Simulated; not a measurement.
# Charge states of V_O in SnO₂

An O vacancy (V_O) in SnO₂ (P4₂/mnm), in a supercell of 72 atoms. The total energies were computed with PBEsol, at geometries from r²SCAN. Zero on the horizontal axis is the valence edge.

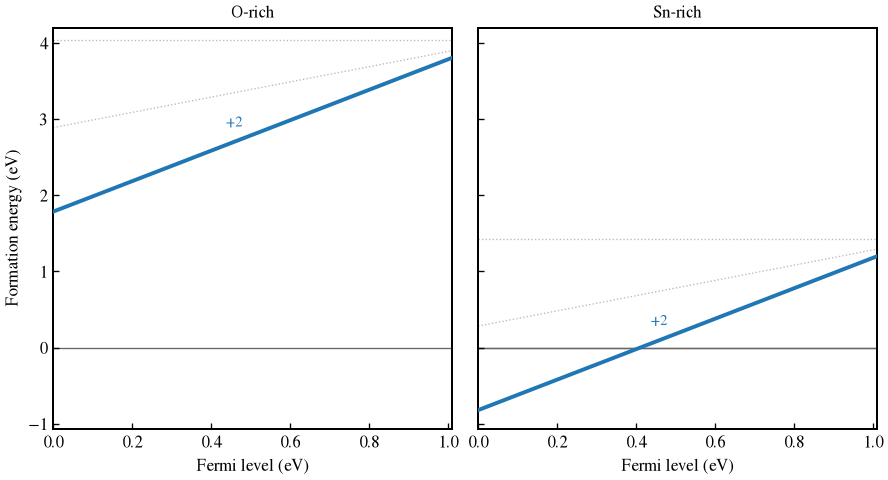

Of the charge states that were run, from +2 to −1, +2 is the lowest for every Fermi level in the gap, so no transition level lies there. Going from O-rich to Sn-rich conditions lowers all formation energies by 2.61 eV and leaves the transition levels where they are. Dotted lines continue the other charge states. Under Sn-rich conditions the energy falls below zero for some positions of the Fermi level, where the crystal would take up the defect by itself. Compounds other than the host aren't considered in these limits. Charge states from +2 to −1 were run. In charge state −1 carriers would sit in a band of the host, so it is left out. The corrections for finite cell size reach 0.39 eV. The gap of 1.01 eV is that of PBEsol, which is as a rule too small; with a hybrid functional levels can move by several tenths of an eV too.

Wall times in the study that this comes from, which may hold more runs than are used here, all on 4 threads of Arm Neoverse V2, shared host:

| run | level | formula | atoms | charge | k-mesh | cutoff | wall time |
| --- | --- | --- | --- | --- | --- | --- | --- |
| SCF | PBEsol, spin-polarised | Sn24O47 | 71 | -1 | 1×1×1 | 420 eV | 53 s |
| SCF | PBEsol | Sn24O47 | 71 | 0 | 1×1×1 | 420 eV | 22 s |
| SCF | PBEsol, spin-polarised | Sn24O47 | 71 | +1 | 1×1×1 | 420 eV | 53 s |
| SCF | PBEsol | Sn24O47 | 71 | +2 | 1×1×1 | 420 eV | 23 s |
| SCF and bands | PBEsol | SnO2 | 6 | 0 | 2×2×3 | 420 eV | 2.6 s |
| place-levels (post-processing) | PBEsol | Sn24O47 | 71 | 0 | – | – | 0.22 s |

Each time is that of one step. Some steps read the files of earlier runs, which need not all be listed here.
